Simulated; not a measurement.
# Monte Carlo simulation of the spins in FeBO₃

FeBO₃, trigonal, space group R3̄c (No. 167), with a = 4.626 Å and c = 14.493 Å. Classical Heisenberg spins (432 of them), simulated by Monte Carlo with exchange couplings computed with PBE with a Hubbard term (U − J = 4.5 eV on Fe, a chosen value on which the result depends).

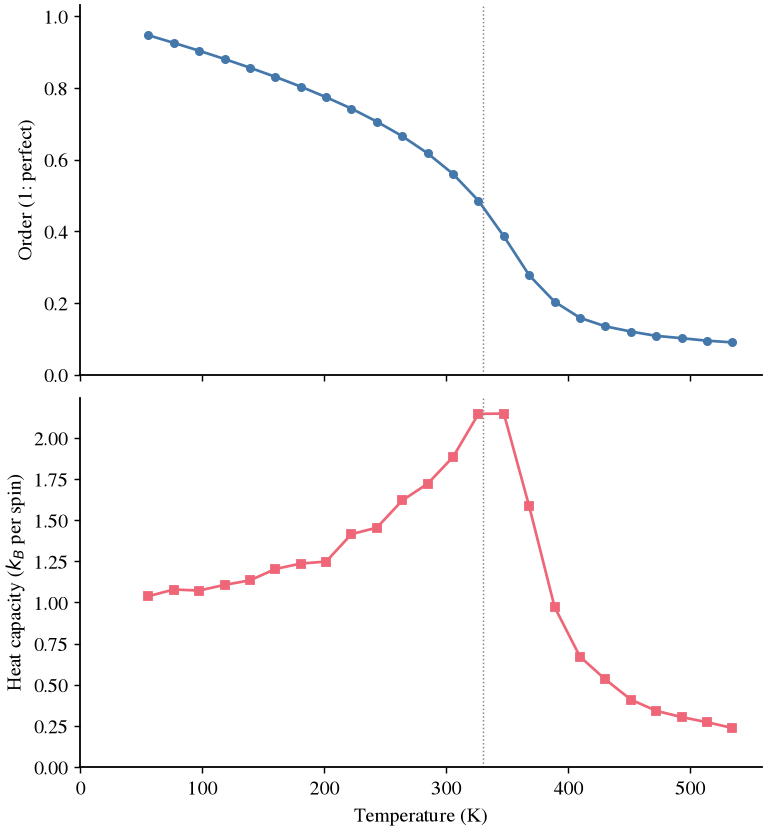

The heat capacity peaks near 331 K, where the antiferromagnetic order breaks down; the grid of temperatures makes this uncertain by some 21 K. Mean-field theory with the same couplings puts the transition at 467 K, about 40 % higher, because it leaves out the fluctuations of neighbouring spins. Couplings and temperature belong to the order that was computed; the real material may order differently. Above the peak a little order remains because the simulated piece of crystal is finite, and the scatter of the points is statistical. Towards low temperature the heat capacity tends to one k_B per spin, not to zero: the spins are classical vectors.

Cost of the run (SCF, exchange couplings and bands, from a saved state, PBE+U, spin-polarised, FeBO3, 10 atoms, k-mesh 6×6×6, cutoff 420 eV): 16 min of wall time on 4 threads of Arm Neoverse V1, shared host. The earlier runs whose files it reads are not counted.
